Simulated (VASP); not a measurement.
# MnAs with PBE + D3(BJ) + U: from relaxation to properties, part 6 of 7

How well does PBE + D3(BJ) + U reproduce what experiment finds for MnAs? The cell is relaxed first, and properties follow on it. The start is a cell from a database of measured crystal structures.

VASP 6.6.1; PBE with D3(BJ), DFT+U (Mn d 3 eV), spin-polarised from a ferromagnetic start; plane waves and PAW (Mn_pv, As).

Still holding for the runs below: The magnetic state follows from one typed start and may not be the lowest. Spin-orbit coupling is off here; it would split degenerate levels. A U on the itinerant d states of such a compound is hard to justify; it moves the bands at the Fermi level and favours large moments.

So far, moment of the cell, from the last line of the log (μB): step 2 (relaxing cell and atoms (PBE + D3(BJ) + U)) 7.99; step 3 (second relaxation) 7.99; step 6 (density of states (PBE + D3(BJ) + U)) 7.98. The relaxed cell has a = 3.762, c = 5.971 Å (conventional setting).

The database entry behind the starting cell differs from later determinations by our own check (0.1 to 0.3 % short, probably kX units), so it need not match the best structure at ambient conditions.

## (7) Optical spectrum (PBE + D3(BJ) + U)

LOPTICS sums transitions from filled to empty bands. NBANDS is raised for it.

INCAR reads:

```
SYSTEM = MnAs
PREC = Accurate
ENCUT = 400
EDIFF = 1E-06
NELM = 100
ISMEAR = 0
SIGMA = 0.05
LREAL = .FALSE.
ALGO = Normal
GGA = PE
IVDW = 12
NBANDS = 50
ISPIN = 2
MAGMOM = 4.131 4.131 -0.197 -0.197
LDAU = .TRUE.
LDAUTYPE = 2
LDAUL = 2 -1
LDAUU = 3 0
LDAUJ = 0 0
LDAUPRINT = 1
LASPH = .TRUE.
LMAXMIX = 4
LORBIT = 11
LWAVE = .FALSE.
LCHARG = .FALSE.
KPAR = 4
LOPTICS = .TRUE.
NEDOS = 1500
CSHIFT = 0.1
```

POSCAR reads:

```
MnAs
1.0
    3.7619062128      0.0000000000      0.0000000000
   -1.8809531064      3.2579063469      0.0000000000
    0.0000000000      0.0000000000      5.9710216440
Mn As
2 2
Direct
    0.0000000000      0.0000000000      0.0000000000
    0.0000000000      0.0000000000      0.5000000000
    0.3333333333      0.6666666667      0.2500000000
    0.6666666667      0.3333333333      0.7500000000
```

KPOINTS reads:

```
Automatic mesh
0
Gamma
9 9 5
0 0 0
```

Potentials, in the order of the species: Mn_pv and As (PBE family, release 64).

The run is started by

```bash
$ mpirun -np 4 vasp_std
```

What it wrote:

```text
[... set-up lines as in an earlier step ...]
 entering main loop
       N       E                     dE             d eps       ncg     rms          rms(c)
DAV:   1     0.324854992538E+03    0.32485E+03   -0.14295E+04  7496   0.624E+02
DAV:   2    -0.212772983672E+01   -0.32698E+03   -0.30288E+03  7336   0.222E+02
DAV:   3    -0.255200620779E+02   -0.23392E+02   -0.22804E+02  8300   0.668E+01
DAV:   4    -0.258265142078E+02   -0.30645E+00   -0.30597E+00  8200   0.768E+00
DAV:   5    -0.258291300413E+02   -0.26158E-02   -0.26156E-02  8246   0.704E-01    0.151E+01
DAV:   6    -0.256177591645E+02    0.21137E+00   -0.78304E+00  8110   0.291E+01    0.192E+01
DAV:   7    -0.248680591997E+02    0.74970E+00   -0.20862E+00  8072   0.127E+01    0.733E+00
DAV:   8    -0.249122453726E+02   -0.44186E-01   -0.14846E-01  8348   0.233E+00    0.406E+00
DAV:   9    -0.248966746452E+02    0.15571E-01   -0.49876E-02  7716   0.123E+00    0.119E+00
DAV:  10    -0.249110414956E+02   -0.14367E-01   -0.16806E-02  7528   0.906E-01    0.276E-01
DAV:  11    -0.249119261174E+02   -0.88462E-03   -0.12982E-03  8020   0.195E-01    0.142E-01
DAV:  12    -0.249120105357E+02   -0.84418E-04   -0.98441E-05  8312   0.659E-02    0.578E-02
DAV:  13    -0.249120471861E+02   -0.36650E-04   -0.52112E-05  7876   0.331E-02    0.258E-02
DAV:  14    -0.249120522520E+02   -0.50660E-05   -0.58243E-06  8146   0.123E-02    0.134E-02
DAV:  15    -0.249120511437E+02    0.11083E-05   -0.18319E-06  7308   0.787E-03    0.802E-03
DAV:  16    -0.249120520607E+02   -0.91701E-06   -0.99178E-07  5808   0.619E-03
   1 F= -.26285001E+02 E0= -.26284238E+02  d E =-.152578E-02  mag=     7.9383
 optical routines
 imaginary and real dielectric function
 recalculating local potential from charge density
 direction            1
 direction            2
 direction            3
```

Wall time 53 s (4 MPI ranks of Intel Xeon Platinum 8259CL at 2.50GHz (Skylake/Cascade Lake), shared host); peak memory 1.7 GiB.

OUTCAR, selected parts (step 7):

```text
   k-points           NKPTS =     36   k-points in BZ     NKDIM =     36   number of bands    NBANDS=     50

   NELECT =      36.0000    total number of electrons

atom =   1  type =  1  l = 2

 onsite density matrix

spin component  1

  0.9047  0.0000  0.0000  0.0210 -0.0000
  0.0000  0.8866 -0.0000  0.0000  0.0210
  0.0000 -0.0000  0.9183  0.0000 -0.0000
  0.0210  0.0000  0.0000  0.8866  0.0000
 -0.0000  0.0210 -0.0000  0.0000  0.9047

spin component  2

  0.0762 -0.0000  0.0000 -0.0627 -0.0000
 -0.0000  0.1190  0.0000 -0.0000 -0.0627
  0.0000  0.0000  0.0565  0.0000 -0.0000
 -0.0627 -0.0000  0.0000  0.1190  0.0000
 -0.0000 -0.0627 -0.0000  0.0000  0.0762

 occupancies and eigenvectors

  o =  0.0314  v =  0.0000  0.0000  0.0000  0.0000  0.0000 -0.0001 -0.5818 -0.0000 -0.0001 -0.8133      0.0000  0.0000  0.0000  0.0000  0.0000  0.0000  0.0000  0.0000  0.0000  0.0000
  o =  0.0314  v =  0.0000  0.0000  0.0000  0.0000  0.0000  0.8133 -0.0001 -0.0000  0.5818 -0.0001      0.0000  0.0000  0.0000  0.0000  0.0000  0.0000  0.0000  0.0000  0.0000  0.0000
  o =  0.0565  v =  0.0000  0.0000  0.0000  0.0000  0.0000  0.0000 -0.0000  1.0000  0.0000 -0.0000      0.0000  0.0000  0.0000  0.0000  0.0000  0.0000  0.0000  0.0000  0.0000  0.0000
  o =  0.1639  v =  0.0000  0.0000  0.0000  0.0000  0.0000 -0.0000  0.8133  0.0000  0.0000 -0.5818      0.0000  0.0000  0.0000  0.0000  0.0000  0.0000  0.0000  0.0000  0.0000  0.0000
  o =  0.1639  v =  0.0000  0.0000  0.0000  0.0000  0.0000 -0.5818 -0.0000 -0.0000  0.8133  0.0000      0.0000  0.0000  0.0000  0.0000  0.0000  0.0000  0.0000  0.0000  0.0000  0.0000
  o =  0.8728  v =  0.0000  0.8358 -0.0000 -0.0000 -0.5490  0.0000  0.0000  0.0000  0.0000  0.0000      0.0000  0.0000  0.0000  0.0000  0.0000  0.0000  0.0000  0.0000  0.0000  0.0000
  o =  0.8728  v =  0.5490 -0.0000  0.0000 -0.8358  0.0000  0.0000  0.0000  0.0000  0.0000  0.0000      0.0000  0.0000  0.0000  0.0000  0.0000  0.0000  0.0000  0.0000  0.0000  0.0000
  o =  0.9183  v =  0.0000 -0.0000 -1.0000  0.0000 -0.0000  0.0000  0.0000  0.0000  0.0000  0.0000      0.0000  0.0000  0.0000  0.0000  0.0000  0.0000  0.0000  0.0000  0.0000  0.0000
  o =  0.9185  v = -0.0000  0.5490 -0.0000 -0.0000  0.8358  0.0000  0.0000  0.0000  0.0000  0.0000      0.0000  0.0000  0.0000  0.0000  0.0000  0.0000  0.0000  0.0000  0.0000  0.0000
  o =  0.9185  v =  0.8358  0.0000 -0.0000  0.5490  0.0000  0.0000  0.0000  0.0000  0.0000  0.0000      0.0000  0.0000  0.0000  0.0000  0.0000  0.0000  0.0000  0.0000  0.0000  0.0000

atom =   2  type =  1  l = 2

 onsite density matrix

spin component  1

  0.9047 -0.0000  0.0000 -0.0210  0.0000
 -0.0000  0.8866  0.0000 -0.0000 -0.0210
  0.0000  0.0000  0.9183  0.0000 -0.0000
 -0.0210 -0.0000  0.0000  0.8866 -0.0000
  0.0000 -0.0210 -0.0000 -0.0000  0.9047

spin component  2

  0.0762  0.0000  0.0000  0.0627 -0.0000
  0.0000  0.1190 -0.0000 -0.0000  0.0627
  0.0000 -0.0000  0.0565 -0.0000 -0.0000
  0.0627 -0.0000 -0.0000  0.1190  0.0000
 -0.0000  0.0627 -0.0000  0.0000  0.0762

 occupancies and eigenvectors

  o =  0.0314  v =  0.0000  0.0000  0.0000  0.0000  0.0000 -0.0001  0.5818 -0.0000  0.0001 -0.8133      0.0000  0.0000  0.0000  0.0000  0.0000  0.0000  0.0000  0.0000  0.0000  0.0000
  o =  0.0314  v =  0.0000  0.0000  0.0000  0.0000  0.0000 -0.8133 -0.0001  0.0000  0.5818  0.0001      0.0000  0.0000  0.0000  0.0000  0.0000  0.0000  0.0000  0.0000  0.0000  0.0000
  o =  0.0565  v =  0.0000  0.0000  0.0000  0.0000  0.0000  0.0000  0.0000  1.0000 -0.0000 -0.0000      0.0000  0.0000  0.0000  0.0000  0.0000  0.0000  0.0000  0.0000  0.0000  0.0000
  o =  0.1639  v =  0.0000  0.0000  0.0000  0.0000  0.0000  0.0000  0.8133 -0.0000  0.0000  0.5818      0.0000  0.0000  0.0000  0.0000  0.0000  0.0000  0.0000  0.0000  0.0000  0.0000
  o =  0.1639  v =  0.0000  0.0000  0.0000  0.0000  0.0000 -0.5818  0.0000 -0.0000 -0.8133  0.0000      0.0000  0.0000  0.0000  0.0000  0.0000  0.0000  0.0000  0.0000  0.0000  0.0000
  o =  0.8728  v =  0.0000 -0.8358 -0.0000 -0.0000 -0.5490  0.0000  0.0000  0.0000  0.0000  0.0000      0.0000  0.0000  0.0000  0.0000  0.0000  0.0000  0.0000  0.0000  0.0000  0.0000
  o =  0.8728  v =  0.5490  0.0000 -0.0000  0.8358 -0.0000  0.0000  0.0000  0.0000  0.0000  0.0000      0.0000  0.0000  0.0000  0.0000  0.0000  0.0000  0.0000  0.0000  0.0000  0.0000
  o =  0.9183  v =  0.0000  0.0000 -1.0000 -0.0000 -0.0000  0.0000  0.0000  0.0000  0.0000  0.0000      0.0000  0.0000  0.0000  0.0000  0.0000  0.0000  0.0000  0.0000  0.0000  0.0000
  o =  0.9185  v =  0.0000 -0.5490 -0.0000  0.0000  0.8358  0.0000  0.0000  0.0000  0.0000  0.0000      0.0000  0.0000  0.0000  0.0000  0.0000  0.0000  0.0000  0.0000  0.0000  0.0000
  o =  0.9185  v = -0.8358  0.0000 -0.0000  0.5490 -0.0000  0.0000  0.0000  0.0000  0.0000  0.0000      0.0000  0.0000  0.0000  0.0000  0.0000  0.0000  0.0000  0.0000  0.0000  0.0000

 E-fermi :   6.3139

 spin component 1
 k-point     1 :       0.0000    0.0000    0.0000
  band No.  band energies     occupation
    ...
     15       1.8421      1.00000
     16       1.8421      1.00000
     17       2.4209      1.00000
     18       2.4209      1.00000
     19       3.5200      1.00000
     20       6.8475      0.00000
     21       6.8475      0.00000
     22       7.3906      0.00000
     23       8.2978      0.00000
     24       8.2978      0.00000
    ...

 k-point     2 :       0.1111   -0.0000    0.0000
  band No.  band energies     occupation
    ...
     16       1.8828      1.00000
     17       2.3739      1.00000
     18       2.4170      1.00000
     19       3.5103      1.00000
     20       5.7361      1.00000
     21       6.4794      0.00000
     22       7.3565      0.00000
     23       7.5047      0.00000
     24       8.3474      0.00000
     25      10.7944      0.00000
    ...

 Edisp (eV)   -1.37295

  Total       0.08829     0.08829    -0.50070    -0.00000    -0.00000    -0.00000
  in kB       1.93308     1.93308   -10.96202    -0.00000    -0.00000    -0.00000
  external pressure =       -2.37 kB  Pullay stress =        0.00 kB

 POSITION                                       TOTAL-FORCE (eV/Angst)
 -----------------------------------------------------------------------------------
      0.00000      0.00000      0.00000         0.000000      0.000000     -0.000000
      0.00000      0.00000      2.98551        -0.000000      0.000000     -0.000000
     -0.00000      2.17194      1.49276         0.000000     -0.000000      0.000000
      1.88095      1.08597      4.47827        -0.000000      0.000000     -0.000000
 -----------------------------------------------------------------------------------
    total drift:                               -0.000000      0.000000     -0.000000

  FREE ENERGIE OF THE ION-ELECTRON SYSTEM (eV)
  ---------------------------------------------------
  free  energy   TOTEN  =       -26.2850007203 eV

  energy  without entropy=      -26.2834749382  energy(sigma->0) =      -26.28423783

 plasma frequency squared (from intraband transitions) (eV^2)
  --------------------------------------------------------------------------------------
      10.255       0.000       0.000
       0.000      10.255       0.000
      -0.000       0.000      23.698

 magnetization (x)
# of ion       s       p       d       tot
------------------------------------------
    1        0.047   0.032   4.046   4.125
    2        0.047   0.032   4.046   4.125
    3        0.020  -0.235   0.009  -0.207
    4        0.020  -0.235   0.009  -0.207
--------------------------------------------------
tot          0.134  -0.406   8.109   7.836

[... 8 parts as in an earlier step ...]

[... 13 further parts left out ...]
```

These are independent-particle spectra without excitons or local fields, and fine structure depends on the mesh and on CSHIFT. The intraband (Drude) part is not in this spectrum.

Numbers from this step:

```
SCF cycles                                        : 16
bands                                             : 50
free energy (TOTEN)                               : -26.29 eV
energy at zero smearing                           : -26.28 eV
Fermi energy                                      : 6.314 eV
pressure                                          : -0.2365 GPa
moment of the cell, from the last line of the log : 7.938 μB
```

The imaginary dielectric function has structure finer than the step of the table below, so its rows give means over 1 eV, whole bins alone (the curve runs from 0 to 25.0 eV). Peaks (eV: height): xx 0.8: 25.9, 1.6: 21.3; zz 0.8: 89.6.

Table of imaginary dielectric function by photon energy; means over each step:

| photon energy (eV) | xx | zz |
| --- | --- | --- |
| 1 | 19.4 | 41.1 |
| 2 | 14.0 | 12.4 |
| 3 | 9.36 | 12.3 |
| 4 | 7.76 | 8.39 |
| 5 | 8.58 | 7.63 |
| 6 | 7.71 | 6.41 |
| 7 | 4.58 | 3.94 |
| 8 | 3.56 | 3.81 |
| 9 | 3.23 | 2.54 |
| 10 | 2.55 | 2.68 |
| 11 | 1.80 | 1.96 |
| 12 | 1.44 | 1.52 |
| 13 | 1.14 | 1.14 |
| 14 | 0.754 | 0.872 |
| 15 | 0.588 | 0.658 |
| 16 | 0.465 | 0.515 |
| 17 | 0.397 | 0.403 |
| 18 | 0.348 | 0.372 |
| 19 | 0.318 | 0.291 |
| 20 | 0.293 | 0.259 |
| 21 | 0.271 | 0.262 |
| 22 | 0.234 | 0.241 |
| 23 | 0.212 | 0.182 |
| 24 | 0.203 | 0.206 |

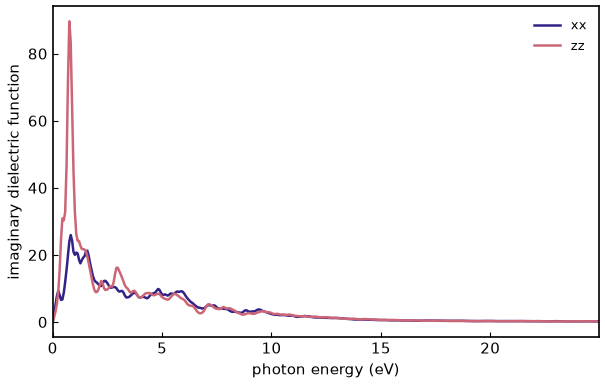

Imaginary dielectric function, plotted against photon energy.

Real dielectric function against photon energy:

| photon energy (eV) | xx | zz |
| --- | --- | --- |
| 0 | 35.2 | 56.7 |
| 1 | 16.0 | -13.2 |
| 2 | 3.87 | 2.09 |
| 3 | 2.41 | 1.91 |
| 4 | 2.66 | 0.646 |
| 5 | 0.850 | -0.863 |
| 6 | -2.33 | -2.77 |
| 7 | -0.534 | 0.594 |
| 8 | -1.73 | -1.42 |
| 9 | -0.919 | -0.863 |
| 10 | -1.70 | -1.40 |
| 11 | -1.29 | -1.24 |
| 12 | -1.01 | -0.919 |
| 13 | -0.809 | -0.882 |
| 14 | -0.577 | -0.618 |
| 15 | -0.348 | -0.456 |
| 16 | -0.190 | -0.272 |
| 17 | 0.0299 | -0.0897 |
| 18 | 0.105 | 0.0134 |
| 19 | 0.177 | 0.123 |
| 20 | 0.277 | 0.237 |
| 21 | 0.338 | 0.326 |
| 22 | 0.392 | 0.364 |
| 23 | 0.423 | 0.420 |
| 24 | 0.462 | 0.451 |

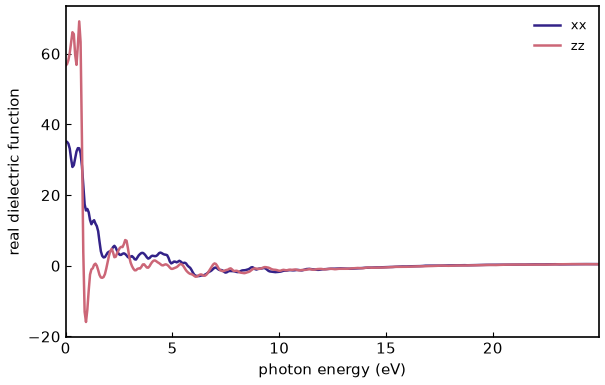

Real dielectric function against photon energy.

(Continued in part 7 of 7.)

[Lines on the potential files, build, host, timing and source positions are cut from VASP's logs without a mark.]

[Logs are printed without paths, hosts, clocks, repeated set-up lines and the standing remarks that a program may print on its own settings, such as how far it seeks lower states.]

[Hosts, paths, dates, database ids (printed as entryN), source tags and the programs' standing remarks are cut or masked in the printed files.]

[A measured line is paired with the nearest computed mode of its activity, which favours agreement.]

[In band tables of VASP the shares of atoms and orbitals are scaled to a sum of 1 inside the atoms' spheres.]
